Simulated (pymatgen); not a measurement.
# Indexing a cubic powder pattern

The plot shows the powder lines of a cubic crystal, for X-rays of 1.1001 Å. The first eight lines stand at 2θ = 26.40°, 30.58°, 43.79°, 51.86°, 54.35°, 63.66°, 70.16° and 72.26°. What is the lattice, and how long is the edge of its cell?

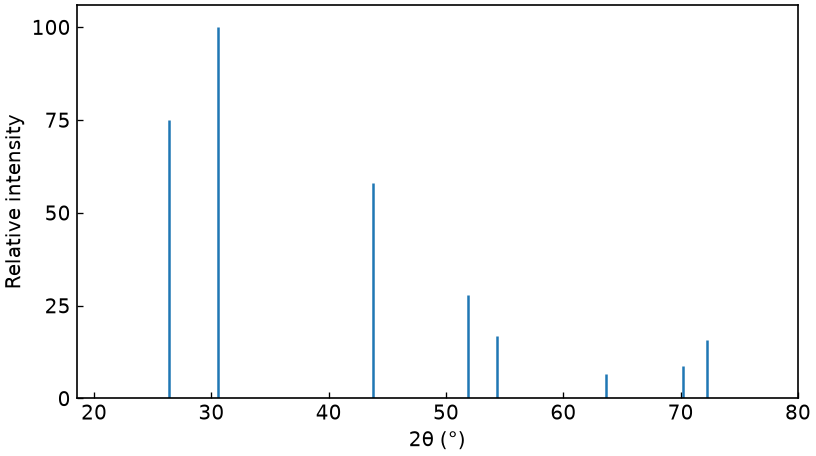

## Solution

For a cubic cell sin² θ = λ²(h² + k² + l²)/(4a²), so the values of sin² θ stand to each other as sums of three squares. Divided by the first they become whole only when multiplied by 3:

| 2θ (°) | sin² θ | ratio to the first | × 3 | hkl | a (Å) |
| --- | --- | --- | --- | --- | --- |
| 26.40 | 0.05214 | 1.000 | 3 | 111 | 4.172 |
| 30.58 | 0.06954 | 1.334 | 4 | 200 | 4.172 |
| 43.79 | 0.13906 | 2.667 | 8 | 220 | 4.172 |
| 51.86 | 0.19121 | 3.667 | 11 | 311 | 4.172 |
| 54.35 | 0.20858 | 4.000 | 12 | 222 | 4.172 |
| 63.66 | 0.27815 | 5.334 | 16 | 400 | 4.172 |
| 70.16 | 0.33030 | 6.334 | 19 | 331 | 4.172 |
| 72.26 | 0.34765 | 6.667 | 20 | 420 | 4.172 |

The sums 3, 4, 8, 11, 12, 16, 19, 20 belong to indices that are all even or all odd ((111), (200), (220), (311), (222), (400), (331), (420)), which marks a face-centred lattice. Each line then gives a = λ√(h² + k² + l²)/(2 sin θ); the mean is 4.172 Å. The pattern is a simulation for NiO, whose cell in it measures 4.172 Å. Lines under 0.5 % of the strongest are left out.

The run (pymatgen, X-ray powder pattern, NiO) took 2.7 s on 1 thread of Arm Neoverse N1, shared host.
